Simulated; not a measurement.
# Single-point calculation of BaNi$_{2}$P$_{2}$

BaNi$_{2}$P$_{2}$ (I4/mmm, 5 atoms in the cell), computed with DFT, PBE, plane waves, PAW, no spin polarisation.

The structure derives from a Materials Project entry.

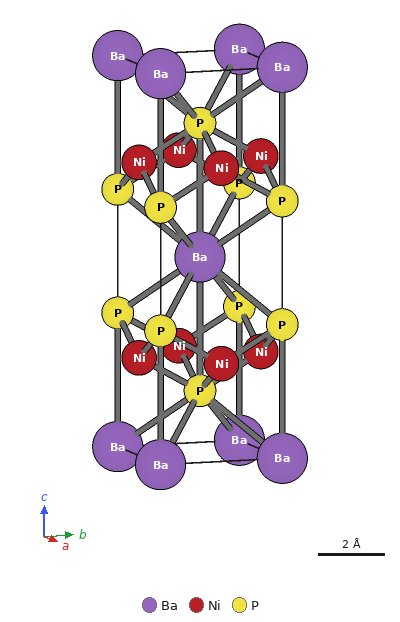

Figure 1. The input geometry (ball-and-stick view of the cell 2 times as large as that of the calculation, set on its symmetry axes, seen slightly off an axis).

### Input file
```yaml
crystal:
  lattice:
    - [-1.963870859, 1.963870859, 6.0165210014]
    - [1.963870859, -1.963870859, 6.0165210014]
    - [1.963870859, 1.963870859, -6.0165210014]
  atoms:
    - { symbol: Ba, position: [0.0, 0.0, 0.0] }
    - { symbol: Ni, position: [0.75, 0.25, 0.5] }
    - { symbol: Ni, position: [0.25, 0.75, 0.5] }
    - { symbol: P, position: [0.6579011351, 0.6579011351, 0.0] }
    - { symbol: P, position: [0.3420988649, 0.3420988649, 0.0] }
basis:
  ecutwfc: 420
kpoints:
  mp_grid: { grid: [6, 6, 6] }
  band_path:
    path:
      - [[0.0, 0.0, 0.0], [0.0, 0.0, 0.5], [0.25, 0.25, 0.25], [0.0, 0.5, 0.0], [0.0, 0.0, 0.0], [0.5, 0.5, -0.5], [0.27663637, 0.72336363, -0.27663637]]
      - [[-0.27663637, 0.27663637, 0.27663637], [0.0, 0.0, 0.0]]
      - [[0.0, 0.0, 0.5], [-0.05327273, 0.05327273, 0.5]]
      - [[0.5, 0.5, -0.05327273], [0.5, 0.5, -0.5]]
    npoints: 14
hamiltonian:
  xc: pbe
scf:
  occupations: { method: fermi_dirac, width: 0.15 }
  n_extra_bands: 12
output:
  forces: true
  stress: true
  eigenvalues: true
  populations: true
  dos: { projected: true, de: 0.02, nscf_kmesh: { grid: [9, 9, 9] } }
  bader: true
```

Hardware: 1 thread of Arm Neoverse V2, 24 GiB of memory available, shared host.

Run as:
```bash
dft run input.yaml --threads 1 --pin off --max-ram 2560MiB --backend cpu --events-out ev --progress --plain --runs-dir out
```

### What the program printed
```
basis.fft_grid_basis auto: the FFT boxes are laid along the combinations [[1, 0, 1], [0, 1, 1], [0, 0, 1]] of the cell's own vectors, 3.928, 3.928 and 6.627 Å long. The dense box has 27×27×45 points. Along the cell's own vectors, as sized, it would have 45×45×45, 2.78 times as many. Of the 16 symmetry operations that the crystal satisfies within crystal.symmetry.tolerance (time reversal apart; of a slab, those that keep its plane) the dense box along the cell's own vectors carries 16, and the one as laid loses 12 of those. basis.fft_grid_basis: typed keeps the cell's own vectors: state it where this run's energies or levels are differenced outside the engine with another run's, or held beside a run that keeps those vectors.
scf.n_extra_bands = 12 over 28 filled bands (N_el = 56.0): the run solves 40 bands
Engine: dft, aarch64-unknown-linux-gnu
Pseudopotentials: kind: paw
Pseudopotential: Ba, paw, valence charge 10, recommended cutoff 420 eV (normal), Ba.paw
Pseudopotential: Ni, paw, valence charge 18, recommended cutoff 420 eV (normal), Ni.paw
Pseudopotential: P, paw, valence charge 5, recommended cutoff 420 eV (normal), P.paw
Functional definition: PBE
  parameter kappa = 0.804
  parameter beta = 0.06672455060314922
  exchange = pbe_x(kappa = kappa, mu = beta*pi^2/3)
  correlation = pbe_c(beta = beta)
Crystal: 5 atoms, lattice volume = 92.818 Å³
Basis set: ecut = 420 eV, 1833 PW (Γ), FFT grids on a1+a3, a2+a3, a3, exchange–correlation on 54×54×90 points (8 copies of the dense FFT grid, shifted against one another)
Bands: 40, of which v1, the nominal top of the filled ones, is band 28 counted from 1 (27 counted from 0)
Symmetry: 16 space group operations
Space group: I4/mmm (ITA 139), of the structure as read, at distance tolerance 4.5e-5 Å
k-points: 30 of 216
Non-local potential: Ba, projectors of the file, l = 0: 3, l = 1: 2, l = 2: 2, l = 3: 2
Non-local potential: Ni, projectors of the file, l = 0: 3, l = 1: 2, l = 2: 3, l = 3: 1
Non-local potential: P, projectors of the file, l = 0: 2, l = 1: 2, l = 2: 2
PAW form: soft (Blöchl's): semilocal exchange-correlation on the pseudo side does not see the compensation charge
PAW one-centre angular grid: Ba, 194 points (default); XC on 64 Gauss nodes
PAW one-centre angular grid: Ni, 590 points (default); XC on 64 Gauss nodes
PAW one-centre angular grid: P, 110 points (default); XC on 64 Gauss nodes
Initial density: superposition of atomic densities (neutral atoms: chi_scale 0, normalization atom), corrected by the library's trained network
Initial wavefunctions: pseudopotential atomic-orbital guess
Functional: x = pbe(κ = 0.804, μ = 0.2195149727645171), c = pbe(β = 0.06672455060314922)
SCF iter   1: F=—  HF=-19144.529239 eV  |F-HF|=—  |Δ(HF+E_count)|=         —  Δρ=1.65e-3  dr2=5.74e-3  ethr=1.77e-3  ⟨swp⟩=11.3  Hψ=7050  notcnv=0  defer=31
preconditioner: auto → Kerker (q_TF=auto, 2.508 Å⁻¹)  [metal: Δε(μ)=0.063 eV  Ē_g=9.681 eV  σ=0.150 eV  W_gap=0.10  n_scr=32 (ndim 8)  ℏωp=23.8 eV  f_vac=0.000  D(μ)=3.64/eV (n_scr^D=32)]
SCF iter   2: F=—  HF=-19144.528052 eV  |F-HF|=—  |Δ(HF+E_count)|=   1.19e-3  Δρ=1.61e-3  dr2=1.66e-3  ethr=1.02e-5  ⟨swp⟩=3.0  Hψ=2424  notcnv=0  defer=29
SCF iter   3: F=—  HF=-19144.527995 eV  |F-HF|=—  |Δ(HF+E_count)|=   5.70e-5  Δρ=4.65e-4  dr2=2.79e-4  ethr=2.96e-6  ⟨swp⟩=2.4  Hψ=1780  notcnv=0  defer=29
SCF iter   4: F=—  HF=-19144.528021 eV  |F-HF|=—  |Δ(HF+E_count)|=   2.57e-5  Δρ=1.75e-4  dr2=8.88e-5  ethr=4.99e-7  ⟨swp⟩=2.3  Hψ=1706  notcnv=0  defer=29
SCF iter   5: F=—  HF=-19144.528029 eV  |F-HF|=—  |Δ(HF+E_count)|=   7.49e-6  Δρ=2.29e-4  dr2=7.64e-5  ethr=1.59e-7  ⟨swp⟩=1.3  Hψ=1218  notcnv=0  defer=29
SCF iter   6: F=—  HF=-19144.528023 eV  |F-HF|=—  |Δ(HF+E_count)|=   5.89e-6  Δρ=9.68e-5  dr2=1.58e-5  ethr=1.37e-7  ⟨swp⟩=1.4  Hψ=1144  notcnv=0  defer=29
SCF iter   7: F=—  HF=-19144.528021 eV  |F-HF|=—  |Δ(HF+E_count)|=   1.91e-6  Δρ=4.45e-5  dr2=3.58e-6  ethr=2.83e-8  ⟨swp⟩=1.8  Hψ=1313  notcnv=0  defer=29
SCF iter   8: F=—  HF=-19144.528020 eV  |F-HF|=—  |Δ(HF+E_count)|=   5.40e-7  Δρ=1.00e-5  dr2=1.92e-7  ethr=6.40e-9  ⟨swp⟩=2.0  Hψ=1630  notcnv=0  defer=29
SCF iter   9: F=-19144.528020 eV  HF=-19144.528020 eV  |F-HF|=3.84e-8  |Δ(HF+E_count)|=   2.06e-8  Δρ=5.36e-6  dr2=4.00e-8  ethr=1.79e-10  ⟨swp⟩=12.7  Hψ=6437  notcnv=0
SCF 1 converged in 9 iterations: F = -19144.528020 eV  dr2 = 4.00e-8
  greatest PAW one-centre occupation: 1.001 electrons in one spin orbital (limit 2), on the Ni atom at site 2 (counted from 0), in its partial waves of l = 1
NSCF: frozen V_eff on 130 k-points
NSCF: frozen V_eff on 75 k-points
SCF converged after 9 iterations
Free energy (F): -19144.528020 eV
Harris-Foulkes:  -19144.528020 eV  (|F-HF|=3.84e-8)
Internal energy: -19144.259830 eV  (E = F + TS)
E sigma→0 (E₀):  -19144.393925 eV
Entropy (-TS):   -0.268191 eV (-53.638 meV/atom)
Fermi energy:    11.674768 eV
--- Per-component energies (eV) ---
  E_band       = -781.907957
  E_kinetic    = 879.700146
  E_local      = -11686.093429  (includes V_loc(G=0)·N_el)
  E_nonlocal   = 1397.387698
  E_hartree    = 5106.662323
  E_xc         = -463.365141
  E_vxc        = -479.578982  (∫ρ·V_xc dr)
  E_paw        = -9626.741160  (= ΣΔE_a)
  E_vpaw       = -1106.624577  (= ΣTr[D̂ρ^β])
  E_aug_tail   = 0.001044  (compensation charges beyond the density's cutoff)
  E_ewald      = -4751.811310
  E_smearing   = -0.268191  (= −TS)
  E_closure    = 0.000000  (closes the sum)
  Σ components = -19144.528020   (vs F -19144.528020, Δ=0.00e0)
--- Forces (eV/Å), atoms counted from 1 ---
  atom   1  Ba     0.00000000     0.00000000     0.00000000
  atom   2  Ni     0.00000000     0.00000000     0.00000000
  atom   3  Ni    -0.00000000     0.00000000    -0.00000000
  atom   4  P      0.00000000    -0.00000000    -0.00065134
  atom   5  P     -0.00000000     0.00000000     0.00065134
  max |Σ_I F_I| component: 8.67e-19 eV/Å
--- Stress (GPa, compression-positive) ---
        0.005089      -0.000000      -0.000000
       -0.000000       0.005089       0.000000
       -0.000000       0.000000      -0.002193
  P = ⅓ Tr σ = 0.0027 GPa (0.027 kbar)
--- Band table (eV; the first three rows and the last of 30) ---
  k-point 0: bands = ["-91.8594", "-91.8547", "-52.3110", "-52.3110", "-52.2791", "-52.2791", "-52.2066", "-52.2005", "-16.0786", "-1.6304", "-1.0353", "-1.0353", "-0.6671", "1.7344", "6.5152", "7.7020", "7.7376", "7.7376", "8.1151", "8.1151", "8.3739", "9.7174", "9.9542", "10.0226", "10.3821", "10.3821", "10.6316", "12.1572", "13.4157", "13.4157", "14.0995", "14.5982", "15.2944", "15.6942", "15.6950", "16.8741", "16.8741", "17.1865", "18.9132", "18.9132"]
  k-point 1: bands = ["-91.8588", "-91.8553", "-52.3118", "-52.3023", "-52.2879", "-52.2783", "-52.2059", "-52.2013", "-16.0431", "-1.4880", "-1.4790", "-1.2258", "-0.0184", "1.5342", "6.7684", "7.2672", "7.4586", "7.8378", "7.8683", "8.2698", "8.5781", "9.6110", "9.7551", "9.9211", "10.0589", "10.0702", "10.8798", "11.9514", "12.2842", "13.4771", "14.2736", "15.4449", "15.9428", "16.2449", "16.2646", "16.4478", "16.7689", "17.3120", "18.4134", "18.5592"]
  k-point 2: bands = ["-91.8577", "-91.8565", "-52.3135", "-52.3056", "-52.2848", "-52.2768", "-52.2043", "-52.2028", "-15.9732", "-1.7419", "-1.5783", "-1.2506", "0.8049", "1.3295", "6.0018", "6.0129", "8.0771", "8.1226", "8.1298", "8.4214", "8.8038", "9.2725", "9.5875", "9.5928", "9.5994", "9.8166", "10.8867", "11.2538", "11.5186", "11.9273", "14.9568", "15.5379", "15.6655", "15.7700", "16.3261", "17.0345", "18.8662", "18.9958", "19.2786", "19.3336"]
  k-point 29: bands = ["-91.8594", "-91.8547", "-52.3110", "-52.3110", "-52.2791", "-52.2791", "-52.2066", "-52.2005", "-16.0777", "-2.0602", "-1.0354", "-1.0354", "0.3398", "1.1350", "6.7675", "7.5931", "7.6091", "7.6091", "8.2351", "8.2351", "8.3759", "9.5592", "9.9589", "10.5509", "10.5509", "10.6316", "11.0682", "11.1916", "12.4135", "13.2512", "13.2512", "14.1527", "15.6956", "16.4842", "17.0297", "17.0297", "17.1351", "17.3822", "17.4960", "17.4960"]
--- Löwdin populations: 5 sites ---
  site symbol       q [e]
     0     Ba      8.3827
     1     Ni     17.5265
     2     Ni     17.5265
     3      P      5.7822
     4      P      5.7822
  spilling = 0.017857 (of n_electrons = 56.000000)
--- Bader charges: 5 sites ---
  site symbol  charge [e]  shift [e]
     0     Ba      1.2543     0.0000
     1     Ni      0.1042     0.0049
     2     Ni      0.1042     0.0049
     3      P     -0.7314     0.0049
     4      P     -0.7313     0.0049
  estimated error of the sums over rays = 5.0e-4 e
```

### File bader_charges.tsv
```
# site	symbol	x_ang	y_ang	z_ang	partial_charge_e	electrons	volume_ang3	relative_density_drop	shared_charge_e	partial_wave_shift_e
# quadrature_error_electrons = 5.0e-4
0	Ba	0.0000	0.0000	0.0000	1.25435	54.74565	25.51	-	1.25435	0.00000
1	Ni	0.0000	1.9639	3.0083	0.10417	27.89583	12.68	-	0.10417	0.00494
2	Ni	1.9639	0.0000	3.0083	0.10416	27.89584	12.68	-	0.10416	0.00494
3	P	0.0000	0.0000	7.9166	-0.73136	15.73136	20.97	-	-0.73136	0.00494
4	P	0.0000	0.0000	4.1165	-0.73132	15.73132	20.97	-	-0.73132	0.00494
```

### Results in brief

| quantity | value |
| --- | --- |
| outcome | converged |
| space group (tolerance 0.01 Å) | I4/mmm (139) |
| electrons treated | 56 |
| free energy | −19144.5280 eV |
| Fermi energy | 11.675 eV |
| gap on the k-point mesh | none (metallic) |
| pressure | 0.00 GPa |
| largest force (length of the vector) | 0.001 eV/Å |
| wall time | 56 s |
| peak memory | 0.51 GiB |

These settings are looser than, or depart from, a standard set-up, so the numbers are not reference values for this system. Results for this metal are sensitive to the k-point mesh. The run has no spin polarisation, so a magnetic state may lie lower.
